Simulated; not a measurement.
# Bands by layer and vacuum level of the (001) face of SnSb (slab Sn6Sb5), part 3 of 3

Aim: the bands that angle-resolved photoemission would see on the (001) face of SnSb (slab Sn6Sb5), and the vacuum level.

DFT, PBEsol, plane-wave PAW, default files, scalar-relativistic (the session's first sound run).

So far. Step 2 (The crystal that the slab is cut from): The run ends at a pressure of -1.15 GPa. Step 4 (Bands by layer): The largest force component on a free atom is 0.003 eV/Å, so the atoms are at rest for these settings too. At the Fermi level the DOS is 6.54 states/eV a cell, and on the broadened curves Sb 5p holds 43 % of the total there.

## Step 5: With spin–orbit coupling

This step: DFT, PBEsol, plane-wave PAW, default files, with spin-orbit coupling.

Spin–orbit coupling splits and shifts levels of heavy atoms, so the bands are solved again with spinors.

The input, input.yaml:

```yaml
crystal:
  lattice:
    - [4.3068293638, 0.0, 0.0]
    - [-2.1534146819, 3.7298236388, 0.0]
    - [0.0, 0.0, 31.868736974]
  atoms:
    - { symbol: Sn, position: [0.0, 0.0, 0.7774260794] }
    - { symbol: Sb, position: [0.3333333333, 0.6666666667, 0.7279115444] }
    - { symbol: Sn, position: [0.6666666667, 0.3333333333, 0.6656579271] }
    - { symbol: Sb, position: [0.0, 0.0, 0.612139599] }
    - { symbol: Sn, position: [0.3333333333, 0.6666666667, 0.5560698] }
    - { symbol: Sb, position: [0.6666666667, 0.3333333333, 0.5] }
    - { symbol: Sn, position: [0.0, 0.0, 0.4439302] }
    - { symbol: Sb, position: [0.3333333333, 0.6666666667, 0.387860401] }
    - { symbol: Sn, position: [0.6666666667, 0.3333333333, 0.3343420729] }
    - { symbol: Sb, position: [0.0, 0.0, 0.2720884556] }
    - { symbol: Sn, position: [0.3333333333, 0.6666666667, 0.2225739206] }
kpoints:
  mp_grid: { grid: [12, 12, 1] }
  band_path:
    path:
      - [0.3333333333333, 0.3333333333333, 0.0]
      - [0.0, 0.0, 0.0]
      - [0.5, 0.0, 0.0]
      - [0.3333333333333, 0.3333333333333, 0.0]
    npoints: 20
scf:
  occupations: { method: fermi_dirac, width: 0.05 }
  n_extra_bands: 36
hamiltonian:
  xc: pbesol
  pseudopotentials: { kind: paw_fr }
output:
  forces: true
  write_potential: true
  volumetric_format: []
  fatbands: true
magnetization:
  noncollinear: true
  spin_orbit: true
```

Run with:

```
dft run input.yaml --threads 4 --pin off --max-ram 14336MiB --backend cpu --events-out ev --progress --plain --runs-dir out
```

Numbers of over 12 decimals in the logs are rounded to 6 here.

Log:

```text
[...]
non-collinear run that drives no moment, with spin-orbit: no starting moment large enough to seed its density (crystal.atoms[].spin), no starting occupations that ask for one, no magnetisation constraint and no magnetic field, so the semilocal B_xc is pinned to zero
Crystal: 11 atoms, lattice volume = 511.930 Å³
Basis set: ecut = 420 eV, 9977 PW (Γ), exchange–correlation on 60×60×432 points (8 copies of the dense FFT grid, shifted against one another)
Bands: 195, of which v1, the nominal top of the filled ones, is band 159 counted from 1 (158 counted from 0)
Symmetry: 12 space group operations + 12 with time reversal
[...]
k-points: 19 of 144
Projection manifold: j_resolved (fully-relativistic pseudo-atomic orbitals)
[...]
SCF iter   1: F=—  HF=-67763.046701 eV  |F-HF|=—  |Δ(HF+E_count)|=         —  Δρ=1.20e-2  dr2=2.09e0  dr2_m=0.00e0 (ungated)  ethr=1.31e-3  |M|=0.00e0 ∫|m|=0.00e0 μB  |m|>n=0.0e0 m-floor=0.0e0 τ_xc=0.0e0  β_m=1.00  ⟨swp⟩=5.8  Hψ=22569  notcnv=0  defer=3
[...]
spin=Noncollinear: LDOS preconditioning applied to the charge; magnetization (m_x, m_y, m_z) channels mix plain (no charge-response kernel on spin).
SCF iter   2: F=—  HF=-67762.779581 eV  |F-HF|=—  |Δ(HF+E_count)|=   2.67e-1  Δρ=5.18e-3  dr2=1.88e-1  dr2_m=0.00e0 (ungated)  ethr=1.31e-3  |M|=0.00e0 ∫|m|=0.00e0 μB  |m|>n=0.0e0 m-floor=0.0e0 τ_xc=0.0e0  β_m=0.98  ⟨swp⟩=4.6  Hψ=8349  notcnv=0  defer=283
[...]
SCF iter   9: F=-67762.737758 eV  HF=-67762.737758 eV  |F-HF|=5.24e-10  |Δ(HF+E_count)|=   3.75e-8  Δρ=9.22e-7  dr2=9.11e-9  dr2_m=0.00e0 (ungated)  ethr=6.29e-11  |M|=0.00e0 ∫|m|=0.00e0 μB  |m|>n=0.0e0 m-floor=0.0e0 τ_xc=0.0e0  ⟨swp⟩=11.0  Hψ=23531  notcnv=0
SCF 1 converged in 9 iterations: F = -67762.737758 eV  dr2 = 9.11e-9
[...]
SCF converged after 9 iterations
Magnetization: |M| = 0.0000 μB,  M = (+0.0000, +0.0000, +0.0000) μB
Absolute magnetization: 0.0000 μB (∫|m|)
  site 0: m = (+0.0000, +0.0000, +0.0000) μB, |m| = 0.0000 μB  (R = 1.21 Å)
  site 1: m = (+0.0000, +0.0000, +0.0000) μB, |m| = 0.0000 μB  (R = 1.21 Å)
  site 2: m = (+0.0000, +0.0000, +0.0000) μB, |m| = 0.0000 μB  (R = 1.24 Å)
  site 3: m = (+0.0000, +0.0000, +0.0000) μB, |m| = 0.0000 μB  (R = 1.24 Å)
  site 4: m = (+0.0000, +0.0000, +0.0000) μB, |m| = 0.0000 μB  (R = 1.26 Å)
  site 5: m = (+0.0000, +0.0000, +0.0000) μB, |m| = 0.0000 μB  (R = 1.26 Å)
  site 6: m = (+0.0000, +0.0000, +0.0000) μB, |m| = 0.0000 μB  (R = 1.26 Å)
  site 7: m = (+0.0000, +0.0000, +0.0000) μB, |m| = 0.0000 μB  (R = 1.24 Å)
  site 8: m = (+0.0000, +0.0000, +0.0000) μB, |m| = 0.0000 μB  (R = 1.24 Å)
  site 9: m = (+0.0000, +0.0000, +0.0000) μB, |m| = 0.0000 μB  (R = 1.21 Å)
  site 10: m = (+0.0000, +0.0000, +0.0000) μB, |m| = 0.0000 μB  (R = 1.21 Å)
Free energy (F): -67762.737758 eV
[...]
Internal energy: -67762.681319 eV  (E = F + TS)
E sigma→0 (E₀):  -67762.709539 eV
Entropy (-TS):   -0.056439 eV (-5.131 meV/atom)
Fermi energy:    4.393438 eV
[...]
--- Forces (eV/Å), atoms counted from 1 ---
  atom   1  Sn     0.00000000    -0.00000000     0.00629564
  atom   2  Sb     0.00000000    -0.00000000    -0.00225230
  atom   3  Sn     0.00000000     0.00000000    -0.00476225
  atom   4  Sb     0.00000000    -0.00000000     0.03343757
  atom   5  Sn     0.00000000     0.00000000    -0.11209149
  atom   6  Sb     0.00000000     0.00000000     0.00000000
  atom   7  Sn     0.00000000    -0.00000000     0.11209149
  atom   8  Sb    -0.00000000     0.00000000    -0.03343757
  atom   9  Sn    -0.00000000    -0.00000000     0.00476225
  atom  10  Sb    -0.00000000     0.00000000     0.00225230
  atom  11  Sn     0.00000000     0.00000000    -0.00629564
  max |Σ_I F_I| component: 1.04e-17 eV/Å
--- Band table (eV; the first three rows and the last of 19) ---
  k-point 0: bands = [... 155 lower, 4.5366, 5.0271, 5.0271, 5.2569, 5.2569, 5.3976, 5.3976, 5.4804, ... 32 higher]
  k-point 1: bands = [... 155 lower, 4.6371, 4.9319, 4.9319, 5.1221, 5.1221, 5.4941, 5.4941, 5.6443, ... 32 higher]
  k-point 2: bands = [... 155 lower, 4.2262, 4.3083, 4.3083, 4.8233, 4.8233, 5.3687, 5.3687, 5.7514, ... 32 higher]
  k-point 18: bands = [... 155 lower, 3.1220, 3.6491, 3.6491, 4.1497, 4.1497, 4.1560, 4.1560, 5.4235, ... 32 higher]
```

Wall time 24 min (4 threads of Arm Neoverse V2, shared host); peak memory 8.2 GiB; 1.6 h of CPU time.

Numbers from this step:

- free energy: -67762.7378 eV
- energy at zero smearing: -67762.7095 eV
- smearing term TS: 0.05644 eV
- Fermi energy: 4.393 eV

The electronic bands at the labelled points (eV, zero at the Fermi level; # counts the bands kept):

```tsv
point	#25	#26	#29	#30	#31	#32	#33	#34
K	-1.45	-1.45	-0.74	-0.74	-0.24	-0.24	-0.24	-0.24
Γ	0.05	0.05	0.63	0.63	0.86	0.86	1.00	1.00
M	-1.41	-1.41	-0.77	-0.77	-0.50	-0.50	0.32	0.32
K	-1.45	-1.45	-0.74	-0.74	-0.24	-0.24	-0.24	-0.24
```

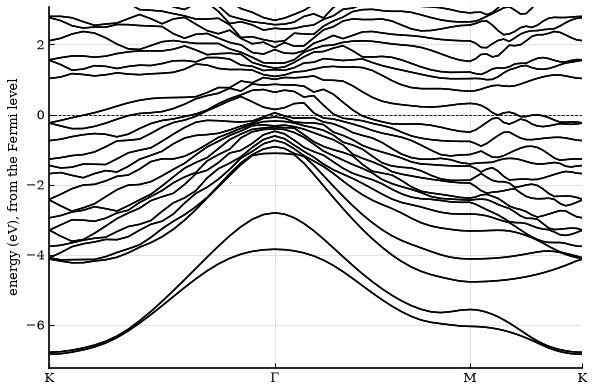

Electronic bands along the path.

The two runs compared:

```tsv
quantity	this run	base run	difference
work function, upper face (eV)	4.4586	4.4587	-1.0e-4
work function, lower face (eV)	4.4586	4.4587	-1.0e-4
```

Of the bands kept, 10 cross the Fermi level on this path (spinor bands, one electron each).

## Step 6: Other settings: kpoints.mp_grid.shift = [0.5, 0.5, 0.0]

This step: DFT, PBEsol, plane-wave PAW, default files, scalar-relativistic; changed: kpoints.mp_grid.shift = [0.5, 0.5, 0.0].

Some settings are changed to see whether the read-outs move.

Changes to input.yaml since step 5:

```diff
@@ -18,16 +18,9 @@
 kpoints:
-  mp_grid: { grid: [12, 12, 1] }
-  band_path:
-    path:
-      - [0.3333333333333, 0.3333333333333, 0.0]
-      - [0.0, 0.0, 0.0]
-      - [0.5, 0.0, 0.0]
-      - [0.3333333333333, 0.3333333333333, 0.0]
-    npoints: 20
+  mp_grid: { grid: [12, 12, 1], shift: [0.5, 0.5, 0.0] }
 scf:
   occupations: { method: fermi_dirac, width: 0.05 }
-  n_extra_bands: 36
+  n_extra_bands: 18
 hamiltonian:
   xc: pbesol
-  pseudopotentials: { kind: paw_fr }
+  pseudopotentials: { kind: paw }
 output:
@@ -36,5 +29,6 @@
   volumetric_format: []
-  fatbands: true
-magnetization:
-  noncollinear: true
-  spin_orbit: true
+  dos:
+    projected: true
+    de: 0.05
+    e_range: [-30, 12]
+    method: { smearing: { sigma: 0.15, scheme: gaussian } }
```

Log:

```text
Warning: crystal.symmetry: narrowed to the stabiliser of the k-point mesh — unitary ops 12 → 4; excluded 8 operations that carry a point of the 12×12×1 mesh (shift [0.5, 0.5, 0]) off the mesh (the run samples exactly the mesh kpoints.mp_grid names, as under crystal.symmetry.detect: false, and its converged state has the mesh's symmetry, not the crystal's; ε∞, the Born charges and the force constants of a linear response (`dielectric:` by the response, `phonons.method: dfpt`) are averaged over those of the crystal's operations that the state keeps within a tolerance, where `mesh_tensors`, `unaveraged_element` or `gamma_mean_max_change_ev_ang2` stands beside them; [rest of the remark cut]
[...]
Crystal: 11 atoms, lattice volume = 511.930 Å³
Basis set: ecut = 420 eV, 9977 PW (Γ), exchange–correlation on 60×60×432 points (8 copies of the dense FFT grid, shifted against one another)
Bands: 98, of which v1, the nominal top of the filled ones, is band 80 counted from 1 (79 counted from 0)
Symmetry: 4 space group operations
k-points: 42 of 144
[...]
SCF iter   1: F=—  HF=-67738.409687 eV  |F-HF|=—  |Δ(HF+E_count)|=         —  Δρ=2.32e-3  dr2=5.97e-1  ethr=1.77e-3  ⟨swp⟩=6.9  Hψ=16539  notcnv=0  defer=183
[...]
SCF iter   7: F=-67738.370242 eV  HF=-67738.370242 eV  |F-HF|=1.02e-8  |Δ(HF+E_count)|=   1.84e-7  Δρ=2.04e-6  dr2=3.06e-8  ethr=6.29e-11  ⟨swp⟩=21.3  Hψ=38017  notcnv=0
SCF 1 converged in 7 iterations: F = -67738.370242 eV  dr2 = 3.06e-8
[...]
SCF converged after 7 iterations
Free energy (F): -67738.370242 eV
[...]
Internal energy: -67738.323780 eV  (E = F + TS)
E sigma→0 (E₀):  -67738.347011 eV
Entropy (-TS):   -0.046462 eV (-4.224 meV/atom)
Fermi energy:    4.394035 eV
[...]
--- Forces (eV/Å), atoms counted from 1 ---
  atom   1  Sn    -0.00269924     0.00155840     0.00034645
  atom   2  Sb     0.00627771    -0.00362444    -0.00659373
  atom   3  Sn     0.00588913    -0.00340009    -0.04391354
  atom   4  Sb    -0.01332915     0.00769559     0.06867306
  atom   5  Sn     0.00909268    -0.00524966    -0.13761747
  atom   6  Sb     0.00000000     0.00000000     0.00000000
  atom   7  Sn    -0.00909268     0.00524966     0.13761747
  atom   8  Sb     0.01332915    -0.00769559    -0.06867306
  atom   9  Sn    -0.00588913     0.00340009     0.04391354
  atom  10  Sb    -0.00627771     0.00362444     0.00659373
  atom  11  Sn     0.00269924    -0.00155840    -0.00034645
  max |Σ_I F_I| component: 9.00e-18 eV/Å
--- Band table (eV; the first three rows and the last of 42) ---
  k-point 0: bands = [... 76 lower, 4.0855, 4.7965, 5.0395, 5.1841, 5.3434, 5.6931, 5.8035, 5.9578, ... 14 higher]
  k-point 1: bands = [... 76 lower, 4.0608, 4.2104, 4.6120, 5.0730, 5.2384, 5.7336, 6.0460, 6.1527, ... 14 higher]
  k-point 2: bands = [... 76 lower, 3.8110, 3.9530, 4.1855, 4.4983, 5.0109, 5.6291, 6.0247, 6.1297, ... 14 higher]
  k-point 41: bands = [... 76 lower, 3.0650, 3.2321, 3.6568, 3.9294, 4.6703, 5.2866, 5.3475, 5.5065, ... 14 higher]
```

Run time: 38 s. Hardware: 4 threads; peak memory 2.3 GiB.

Numbers from this step:

```
free energy               : -67738.3702 eV
energy at zero smearing   : -67738.3470 eV
smearing term TS          : 0.04646 eV
Fermi energy              : 4.394 eV
symmetry operations       : 4
DOS at the Fermi level    : 5.729 states/eV/cell
work function, upper face : 4.460 eV
work function, lower face : 4.460 eV
```

The DOS has structure finer than the step of the table below, so its rows give means over 2.5 eV, whole bins alone (the curve runs from -30.0 to 3.92 eV). Peaks (eV: height): total -28.57: 164, -21.27: 157; Sb 5p -2.27: 4.23, -1.27: 4.17, -0.68: 4.00, 3.83: 2.68; Sn 5p -2.27: 3.34, -1.27: 3.23, 1.32: 5.74, 3.83: 3.83; Sn 5s -9.88: 0.787, -6.88: 3.81, -6.08: 2.85, 0.12: 0.753; Sb 5s -9.07: 5.07, -6.08: 0.972, 1.43: 0.733.

Table of DOS by E, zero at the Fermi level; means over each step; values in states/eV/cell:

```tsv
E (eV)	total	Sb 5p	Sn 5p	Sn 5s	Sb 5s	Sn 4d	Sb 4d
-27.5	18.4	2.8e-4	0.0114	0.00315	3.2e-5	0.00248	18.3
-25.0	0	0	0	0	0	0	0
-22.5	12.4	0.0140	0.00111	6.7e-5	0.00520	12.3	0.00143
-20.0	11.6	0.0101	8.9e-4	4.6e-5	0.00357	11.6	0.00131
-17.5	0	0	0	0	0	0	0
-15.0	0	0	0	0	0	0	0
-12.5	0.139	0.00512	0.0123	0.0508	0.0703	0	0
-10.0	3.82	0.161	0.728	0.620	2.30	0.00717	6.1e-4
-7.5	2.98	0.781	0.123	1.80	0.265	0.00243	0.00179
-5.0	2.78	0.808	0.567	0.966	0.424	0.00251	0.00114
-2.5	6.36	3.18	2.59	0.369	0.156	0.00863	0.00297
0.0	5.65	2.26	2.58	0.495	0.202	0.00705	0.00380
2.5	6.66	1.56	3.61	0.259	0.408	0.00443	0.00439
```

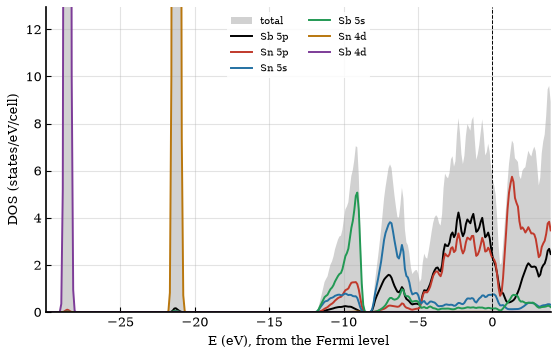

DOS, plotted against E. The peaks of deep states run off the scale.

Simulated valence spectra by photon energy, shown to 13 eV, since a deeper line would dwarf them at some energies; the 100 % can be that line's tail at the edge; this run's widths, added to any smearing of the DOS itself: Gaussian 0.45 eV, Lorentzian 0.05 eV. Intensity against binding energy, zero at the Fermi level; values in % of the maximum within 13 eV:

```tsv
binding energy (eV)	21.2 eV	100 eV	1486.7 eV	2150 eV	5950 eV
-1	0.594	0.598	0.731	0.666	0.470
0	39.6	26.8	39.0	37.3	28.9
1	92.5	60.5	85.9	81.9	62.1
2	90.6	54.4	83.1	79.3	59.7
3	70.7	39.7	66.9	64.1	48.5
4	36.3	26.3	42.0	40.7	32.6
5	8.96	26.8	26.2	25.9	24.3
6	17.7	80.7	66.5	65.5	62.7
7	26.0	81.0	84.4	83.8	80.6
8	4.73	9.50	13.6	13.5	12.8
9	12.0	72.3	82.1	82.2	82.5
10	12.7	55.6	61.8	61.7	60.9
11	4.01	22.4	28.0	28.1	28.2
12	-	1.69	1.84	1.66	1.35
```

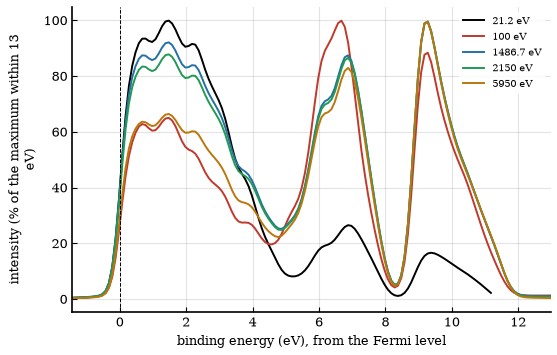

Intensity, plotted against binding energy.

Spectra as before, but with a recipe of its own (widths, and in some runs the light), which changes peak heights and what is resolved: Gaussian 0.45 eV, Lorentzian 0.05 eV plus 0 times the binding energy, unpolarised light, analyser at 60°, emission 60° from the normal, Fermi edge at 77 K; some photon energies differ too.

The two runs compared:

```tsv
quantity	this run	base run	difference
work function, upper face (eV)	4.4603	4.4587	0.00160
work function, lower face (eV)	4.4603	4.4587	0.00160
DOS at the Fermi level (states/eV/cell)	5.7287	6.542	-0.813
```

The work function move by 0.00 eV at most against the base run, so this change doesn't matter for them.

## Step 7: Outcome

| Quantity | Value |
| --- | --- |
| work function | 4.46 eV |
| states held at the top | -0.30 eV at Γ (37 % on each face) |

What this shows: The Fermi level of the (001) face of SnSb (slab Sn6Sb5) lies 4.46 eV below the vacuum. 1 level of weight over 0.3 between −3.0 and 3.0 eV at the labelled points keeps to the outer layers (over 36 % in the top region, under 6 % in the middle), as surface states do; it lies at -0.30 eV (Γ). At 21.2 eV the valence spectrum has its highest listed peaks within 10.8 eV at 1.2 eV (Sb 5p) and 1.9 eV (Sb 5p). At 1486.7 eV the valence spectrum has its highest listed peaks within 13 eV at 1.2 eV (Sb 5p), 1.9 eV (Sb 5p), 6.8 eV (Sn 5s) and 9.3 eV (Sb 5s), and the deeper Sn 4d line at 21.2 eV is higher still (without the spin–orbit splitting that a measurement shows). The shell named is the one with most of the intensity, cross sections included, not always the one with most states there. In the main run, from 1486.7 eV towards hard X-rays the Sn 5s share grows by 13 points, as its cross section falls more slowly with photon energy than those of the shells it gains on. With spin-orbit coupling on, the work function stays within 0.02 eV. Semilocal functionals put filled localised shells such as Sn 4d too near the top of the filled states. Small or evenly spaced maxima in the DOS and spectra can be ripples of the k-mesh or the slab's few quantum-well levels.

[Logs are printed without paths, hosts, clocks, repeated set-up lines and the standing remarks that a program may print on its own settings, such as how far it seeks lower states.]

[Hosts, paths, dates, database ids (printed as entryN), source tags and the programs' standing remarks are cut or masked in the printed files.]

[Maps of the electrostatic potential energy from the program leave out the sawtooth potential of an applied field or a dipole correction, so their vacuum need not be flat; work functions include it.]
